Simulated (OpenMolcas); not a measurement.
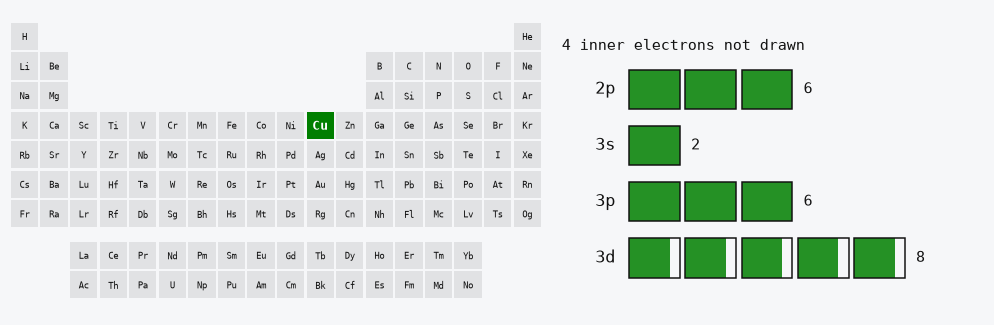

Left, the place of copper in the periodic table; right, the outer shells of the leading configuration of the lowest level: a box for each of the 2l + 1 orbitals, shaded by the share of the shell that is filled, with the electron count at the right.

**Run report: Cu³⁺, multiconfigurational calculation**

Cu³⁺, among 6 point charges of −1 e at 1.8 Å, tetragonal octahedron (D4h), axial distortion 1.03, whose field is part of the energies. Computed at this level: state-averaged CASSCF, active space 8 electrons in the shell 3d, basis ANO-RCC-VTZP, DKH2 scalar Hamiltonian, spin-orbit coupling by RASSI with atomic mean-field integrals (OpenMolcas).

The input:
```
&GATEWAY
Coord
1

Cu 0.0 0.0 0.0
Basis=ANO-RCC-VTZP
Group=XYZ
NoMove
AngMom=0.0 0.0 0.0
AMFI
XField
3 Angstrom 0
1.800000 0.000000 0.000000 -1.000000
0.000000 1.800000 0.000000 -1.000000
0.000000 0.000000 1.854000 -1.000000
&SEWARD
&RASSCF
FileOrb=start.orb
Symmetry=1
Spin=3
nActEl=8 0 0
Inactive=3 6
Ras2=5 0
CIRoot=10 10 1
SDav=10
CIMx=300
Iter=120 100
PrWF=0.3
OrbListing=Nothing
MaxOrb=0
>>> COPY $Project.JobIph JOB001
&RASSCF
FileOrb=start.orb
Symmetry=1
Spin=1
nActEl=8 0 0
Inactive=3 6
Ras2=5 0
CIRoot=15 15 1
SDav=15
CIMx=300
Iter=120 100
PrWF=0.3
OrbListing=Nothing
MaxOrb=0
>>> COPY $Project.JobIph JOB002
&RASSI
NrOfJobIphs=2 10 15
1 2 3 4 5 6 7 8 9 10
1 2 3 4 5 6 7 8 9 10 11 12 13 14 15
IphNames
JOB001
JOB002
EJob
SpinOrbit
DIPRint=1.0
SOCoupling=1000.0
Subsets=2
Property=9
'ANGMOM' 1 'ANGMOM' 2 'ANGMOM' 3 'MLTPL  1' 1 'MLTPL  1' 2 'MLTPL  1' 3
'AMFI' 1 'AMFI' 2 'AMFI' 3
SOProperty=3
'ANGMOM' 1 'ANGMOM' 2 'ANGMOM' 3
```

The file start.orb holds starting orbitals from an earlier step. A driver script formed the levels outside the program, from RASSI's spin-orbit matrix and the active-space energies, averaged over the components of each term or state.

Run as:
```bash
OMP_NUM_THREADS=1 MOLCAS_MEM=1689 MOLCAS_PROJECT=a pymolcas a.inp > a.log  # once for each step of the input, in one work folder
```

The program's output (extracts):
```
--- SEWARD ---
Basis set label: CU.ANO-RCC...6S5P3D2F1G.

      Electronic valence basis set:
      ------------------
      Associated Effective Charge  29.000000 au
      Associated Actual Charge     29.000000 au
      Nuclear Model: Point charge

      Shell  nPrim  nBasis  Cartesian Spherical Contaminant
         s      21       6        X
         p      15       5        X
         d      10       3                 X
         f       6       2                 X
         g       4       1                 X
                  Relativistic Douglas-Kroll-Hess integrals:
                    - DKH order of Hamiltonian: 2
                    - DKH order of Properties : 0
                  Atomic mean-field integrals
--- RASSCF ---
Wave function specifications:
      -----------------------------

      Number of closed shell electrons          18
      Number of electrons in active shells       8
      Max number of holes in RAS1 space          0
      Max nr of electrons in RAS3 space          0
      Number of inactive orbitals                9
      Number of active orbitals                  5
      Number of secondary orbitals              45
      Spin quantum number                      1.0
      State symmetry                             1
Orbital specifications:
      -----------------------

      Symmetry species                           1   2
                                                ag  au
      Frozen orbitals                            0   0
      Inactive orbitals                          3   6
      Active orbitals                            5   0
      RAS1 orbitals                              0   0
      RAS2 orbitals                              5   0
      RAS3 orbitals                              0   0
      Secondary orbitals                        22  23
      Deleted orbitals                           0   0
      Number of basis functions                 30  29
      Number of CSFs                            10
      Number of root(s) required                10
      Iter CI   SX   CI       RASSCF       Energy    max ROT     max BLB   max BLB  Level Ln srch  Step   QN
          iter iter root      energy       change     param      element    value   shift minimum  type update
 Nr of preliminary CI iterations:   1
      Total energies have been shifted. Add                -1000.00 au
        1   1    9    0  -655.71351331    0.00E+00  -1.57E-01*   8  16 1  7.67E-01*  0.00   0.00    SX    NO
        2   1   10    0  -656.07673356   -3.63E-01* -5.54E-02    6  12 2  4.62E-01*  0.00   0.00    SX    NO
        3   1   10    0  -656.13898833   -6.23E-02* -5.56E-02    5  11 2 -2.74E-01*  0.00   0.00    SX    NO
        4   1   10    0  -656.16497042   -2.60E-02*  4.10E-02    6  12 2  2.14E-01*  0.00   0.00    SX    NO
        5   1   10    0  -656.17706009   -1.21E-02* -1.65E-02    4  10 2 -1.63E-01*  0.00   0.56    LS   YES
        6   1    9    0  -656.19577967   -1.87E-02*  2.31E-03    5  13 1  1.20E-02*  0.00   1.08    QN   YES
        7   1    7    0  -656.19591523   -1.36E-04* -3.88E-05    6  12 2  6.40E-04*  0.00   0.98    QN   YES
        8   1    5    0  -656.19591539   -1.55E-07*  5.38E-06    3  11 1 -7.34E-05   0.00   1.08    QN   YES
        9   1    4    0  -656.19591539   -2.21E-09  -8.13E-07    7  15 1  3.14E-06   0.00   1.06    QN   YES
      Convergence after  9 iterations
       10   1    4    0  -656.19591539   -1.71E-11  -8.13E-07    6  11 1 -3.99E-07   0.00   1.06    QN   YES
      Natural orbitals and occupation numbers for root  1
      sym 1:   2.000000   2.000000   1.000000   2.000000   1.000000
      Natural orbitals and occupation numbers for root  2
      sym 1:   1.958351   1.041649   2.000000   1.958351   1.041649
      Natural orbitals and occupation numbers for root  3
      sym 1:   1.958351   1.958351   1.041649   1.041649   2.000000
::    RASSCF root number  1 Total energy:  -1656.23528796
::    RASSCF root number  2 Total energy:  -1656.22825977
::    RASSCF root number  3 Total energy:  -1656.22825977
::    RASSCF root number  4 Total energy:  -1656.22773798
::    RASSCF root number  5 Total energy:  -1656.22239085
::    RASSCF root number  6 Total energy:  -1656.22239085
::    RASSCF root number  7 Total energy:  -1656.22206991
::    RASSCF root number  8 Total energy:  -1656.12571454
::    RASSCF root number  9 Total energy:  -1656.12352113
::    RASSCF root number 10 Total energy:  -1656.12352113
--- RASSCF ---
Wave function specifications:
      -----------------------------

      Number of closed shell electrons          18
      Number of electrons in active shells       8
      Max number of holes in RAS1 space          0
      Max nr of electrons in RAS3 space          0
      Number of inactive orbitals                9
      Number of active orbitals                  5
      Number of secondary orbitals              45
      Spin quantum number                      0.0
      State symmetry                             1
Orbital specifications:
      -----------------------

      Symmetry species                           1   2
                                                ag  au
      Frozen orbitals                            0   0
      Inactive orbitals                          3   6
      Active orbitals                            5   0
      RAS1 orbitals                              0   0
      RAS2 orbitals                              5   0
      RAS3 orbitals                              0   0
      Secondary orbitals                        22  23
      Deleted orbitals                           0   0
      Number of basis functions                 30  29
      Number of CSFs                            15
      Number of root(s) required                15
      Iter CI   SX   CI       RASSCF       Energy    max ROT     max BLB   max BLB  Level Ln srch  Step   QN
          iter iter root      energy       change     param      element    value   shift minimum  type update
 Nr of preliminary CI iterations:   1
      Total energies have been shifted. Add                -1000.00 au
        1   1    7    0  -656.09693530    0.00E+00   3.44E-03    5  13 1 -1.13E-02*  0.00   0.00    SX    NO
        2   1    9    0  -656.09703554   -1.00E-04* -1.40E-03    4  12 2 -8.71E-03*  0.00   0.00    SX    NO
        3   1    8    0  -656.09705071   -1.52E-05* -1.23E-03    4  12 2  5.67E-03*  0.00   0.00    SX    NO
        4   1    8    0  -656.09705965   -8.94E-06*  9.66E-04    4  12 2 -4.74E-03*  0.00   0.00    SX    NO
        5   1    8    0  -656.09706536   -5.71E-06*  4.28E-04    4  12 2  3.75E-03*  0.00   0.56    LS   YES
        6   1    5    0  -656.09707541   -1.00E-05* -2.19E-06    3  11 1  1.57E-05   0.00   1.00    QN   YES
        7   1    3    0  -656.09707541   -2.82E-10  -3.09E-07    3  11 1  3.99E-06   0.00   1.17    QN   YES
      Convergence after  7 iterations
        8   1    3    0  -656.09707541   -1.43E-11  -3.09E-07    3  11 1 -1.97E-07   0.00   1.17    QN   YES
      Natural orbitals and occupation numbers for root  1
      sym 1:   1.274307   1.891493   1.349593   1.891493   1.593114
      Natural orbitals and occupation numbers for root  2
      sym 1:   1.297791   1.702209   1.297791   1.702209   2.000000
      Natural orbitals and occupation numbers for root  3
      sym 1:   1.433086   1.566914   2.000000   1.433086   1.566914
::    RASSCF root number  1 Total energy:  -1656.14537616
::    RASSCF root number  2 Total energy:  -1656.14463558
::    RASSCF root number  3 Total energy:  -1656.14071026
::    RASSCF root number  4 Total energy:  -1656.14071026
::    RASSCF root number  5 Total energy:  -1656.13980673
::    RASSCF root number  6 Total energy:  -1656.09784970
::    RASSCF root number  7 Total energy:  -1656.09766421
::    RASSCF root number  8 Total energy:  -1656.09458826
::    RASSCF root number  9 Total energy:  -1656.09458826
::    RASSCF root number 10 Total energy:  -1656.09347734
::    RASSCF root number 11 Total energy:  -1656.09305915
::    RASSCF root number 12 Total energy:  -1656.09168794
::    RASSCF root number 13 Total energy:  -1656.09168794
::    RASSCF root number 14 Total energy:  -1656.09079491
::    RASSCF root number 15 Total energy:  -1655.89949443
--- RASSI ---
SPIN-FREE ENERGIES:
  (Shifted by EMIN (a.u.) =      -1656.2352879647)

 SF State       Relative EMIN(au)   Rel lowest level(eV)    D:o, cm**(-1)      L_eff

     1             0.0000000000        0.0000000000              0.0000         3.0
     2             0.0070281916        0.1912468360           1542.5098         3.0
     3             0.0070281916        0.1912468360           1542.5098         3.0
     4             0.0075499849        0.2054455547           1657.0301         3.0
     5             0.0128971159        0.3509484033           2830.5898         3.0
     6             0.0128971159        0.3509484033           2830.5898         3.0
     7             0.0132180566        0.3596816449           2901.0281         3.0
    11             0.0899118021        2.4466247748          19733.3596         2.0
    12             0.0906523815        2.4667769672          19895.8980         2.1
    13             0.0945777043        2.5735904427          20757.4068         2.0
    14             0.0945777043        2.5735904427          20757.4068         2.0
    15             0.0954812366        2.5981768079          20955.7092         2.0
     8             0.1095734220        2.9816447083          24048.5864         1.0
    10             0.1117668306        3.0413303965          24529.9839         1.0
     9             0.1117668306        3.0413303965          24529.9839         1.0
    16             0.1374382687        3.7398858141          30164.2134         4.0
    17             0.1376237507        3.7449330365          30204.9219         4.0
    18             0.1406997093        3.8286341351          30880.0168         4.0
    19             0.1406997093        3.8286341351          30880.0168         4.0
    20             0.1418106263        3.8588637273          31123.8349         4.0
    21             0.1422288132        3.8702431725          31215.6164         4.0
    22             0.1436000243        3.9075557267          31516.5624         4.0
    23             0.1436000243        3.9075557267          31516.5624         4.0
    24             0.1444930569        3.9318563814          31712.5604         4.0
    25             0.3357935328        9.1374075198          73698.1618         0.0
     Dipole printing threshold changed to   1.00000000E+00
Eigenvalues of complex Hamiltonian:
   -----------------------------------
  (Shifted by EMIN (a.u.) =      -1656.2352879647)

 SO State       Relative EMIN(au)   Rel lowest level(eV)    D:o, cm**(-1)     J-value

     1            -0.0032777452        0.0000000000              0.0000         2.9
     2            -0.0032777452        0.0000000000              0.0000         2.9
     3            -0.0032567996        0.0005699588              4.5970         3.4
     4             0.0021756688        0.1483949543           1196.8860         2.5
     5             0.0029043744        0.1682240439           1356.8184         3.5
     6             0.0029642251        0.1698526660           1369.9541         1.7
     7             0.0038995173        0.1953032625           1575.2270         3.6
     8             0.0038995173        0.1953032625           1575.2270         3.6
     9             0.0067791701        0.2736626081           2207.2378         3.4
    10             0.0091190752        0.3373346682           2720.7876         2.2
    11             0.0091190752        0.3373346682           2720.7876         2.2
    12             0.0092440007        0.3407340655           2748.2056         2.4
    13             0.0095089430        0.3479435113           2806.3537         2.2
    14             0.0122979145        0.4238352942           3418.4622         2.4
    15             0.0122979145        0.4238352942           3418.4622         2.4
    16             0.0127614585        0.4364489671           3520.1983         2.9
    17             0.0171571188        0.5560609771           4484.9342         1.6
    18             0.0179263441        0.5769926648           4653.7597         2.0
    19             0.0179263441        0.5769926648           4653.7597         2.0
    20             0.0187073830        0.5982458151           4825.1779         1.1
    21             0.0192734231        0.6136485516           4949.4094         2.0
    22             0.0888301232        2.5063827844          20215.3405         2.0
    23             0.0896043063        2.5274493799          20385.2540         1.1
    24             0.0927985077        2.6143680286          21086.3002         1.8
    25             0.0927985077        2.6143680286          21086.3002         1.8
    26             0.0937088102        2.6391386194          21286.0885         1.0
    27             0.1097212027        3.0748580188          24800.4025         2.0
    28             0.1104405837        3.0944333722          24958.2883         1.6
    29             0.1104405837        3.0944333722          24958.2883         1.6
    30             0.1113263319        3.1185358082          25152.6876         1.0
    31             0.1119687453        3.1360167662          25293.6810         1.0
    32             0.1131640136        3.1685416759          25556.0121         0.9
    33             0.1131640136        3.1685416759          25556.0121         0.9
    34             0.1138067977        3.1860327215          25697.0869         1.0
    35             0.1148632182        3.2147793868          25928.9444         0.2
    36             0.1375735950        3.8327602215          30913.2960         2.1
    37             0.1377483730        3.8375161745          30951.6553         1.6
    38             0.1408235697        3.9211965396          31626.5830         3.6
    39             0.1408235697        3.9211965396          31626.5830         3.6
    40             0.1419415451        3.9516181984          31871.9502         3.7
    41             0.1423719559        3.9633302749          31966.4145         3.5
Weights of the five most important spin-orbit-free states for each spin-orbit state.

 SO State  Total energy (au)           Spin-free states, spin, and weights
 -------------------------------------------------------------------------------------------------------
    1        -0.003278       1 1.0  0.7606    4 1.0  0.1081    3 1.0  0.0802    2 1.0  0.0429    7 1.0  0.0050
    2        -0.003278       1 1.0  0.7606    4 1.0  0.1081    2 1.0  0.0802    3 1.0  0.0429    7 1.0  0.0050
    3        -0.003257       1 1.0  0.7655    3 1.0  0.1083    2 1.0  0.1083    6 1.0  0.0085    5 1.0  0.0085
    4         0.002176       2 1.0  0.4156    3 1.0  0.4156    7 1.0  0.0977    5 1.0  0.0350    6 1.0  0.0350
    5         0.002904       4 1.0  0.5298    6 1.0  0.1218    5 1.0  0.1218    3 1.0  0.1128    2 1.0  0.1128
    6         0.002964       2 1.0  0.3836    3 1.0  0.3836    5 1.0  0.1160    6 1.0  0.1160   17 0.0  0.0008
    7         0.003900       4 1.0  0.3506    2 1.0  0.1721    3 1.0  0.1552    7 1.0  0.1471    6 1.0  0.0917
    8         0.003900       4 1.0  0.3506    3 1.0  0.1721    2 1.0  0.1552    7 1.0  0.1471    5 1.0  0.0917
    9         0.006779       7 1.0  0.3774    5 1.0  0.3106    6 1.0  0.3106   16 0.0  0.0007   20 0.0  0.0003
   10         0.009119       3 1.0  0.3545    4 1.0  0.2477    1 1.0  0.2184    5 1.0  0.1145    7 1.0  0.0536
   11         0.009119       2 1.0  0.3545    4 1.0  0.2477    1 1.0  0.2184    6 1.0  0.1145    7 1.0  0.0536
   12         0.009244       3 1.0  0.3431    2 1.0  0.3431    4 1.0  0.3130    6 1.0  0.0004    5 1.0  0.0004
```

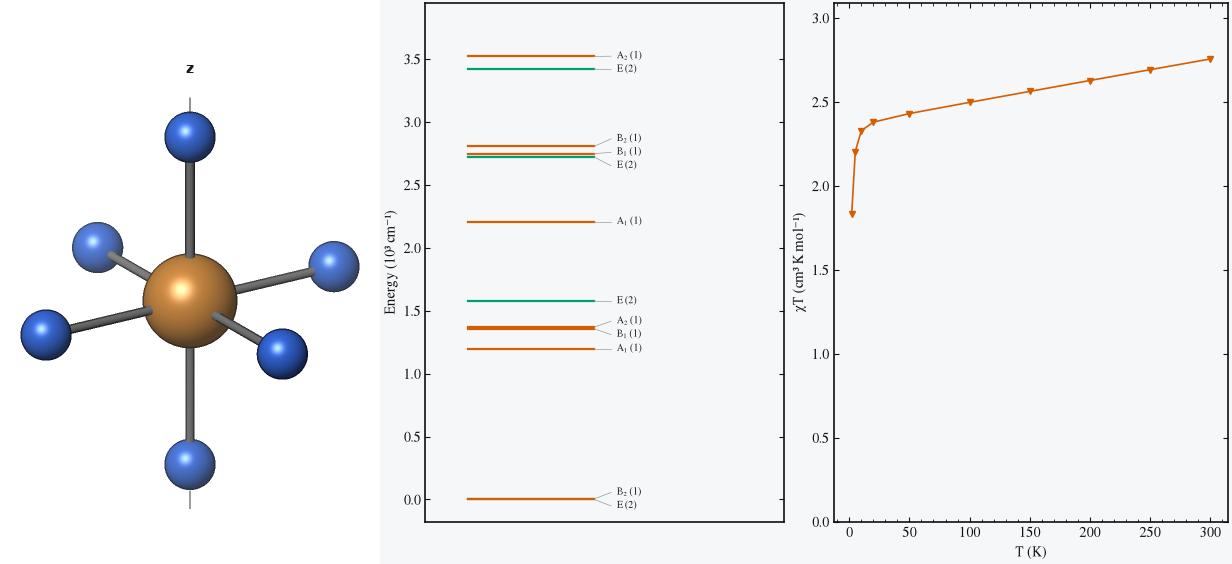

Cu³⁺ (3d⁸) among 6 point charges of −1 e at 1.8 Å, arranged as: tetragonal octahedron (D4h), axial distortion 1.03, with its levels and susceptibility. Labels give the representation in O, Td, D4 or D3 as the site allows (double group for half-integer spin) where it could be assigned and, in brackets, the degeneracy; spin-free states, where drawn, share the zero of the spin-orbit levels. Powder susceptibility by Van Vleck's formula. The ground level is E, doubly degenerate, 100 % from states of spin multiplicity 3. Its principal g values are 0.00, 0.00 and 6.11, easy-axis. The next level lies at 4.6 cm⁻¹ (B₂). χT is 1.83 cm³ K mol⁻¹ at 2 K and 2.76 at 300 K, an effective moment of 4.70 μB.

Summary:

- outcome: converged
- energy of the lowest spin-free term: −1656.23529 hartree
- energy of the lowest spin-orbit level: −1656.23857 hartree
- largest spread among components of a term: 0.0 cm⁻¹
- hardware: 1 thread of Intel Xeon (Sapphire Rapids), 256 GiB of memory available, shared host
- wall time: 5.9 s

Notes:

Without dynamic correlation the splittings between terms come out too large, often by 20 to 50 %. Caveats: point charges lack covalency, field too small at true ligand charges.
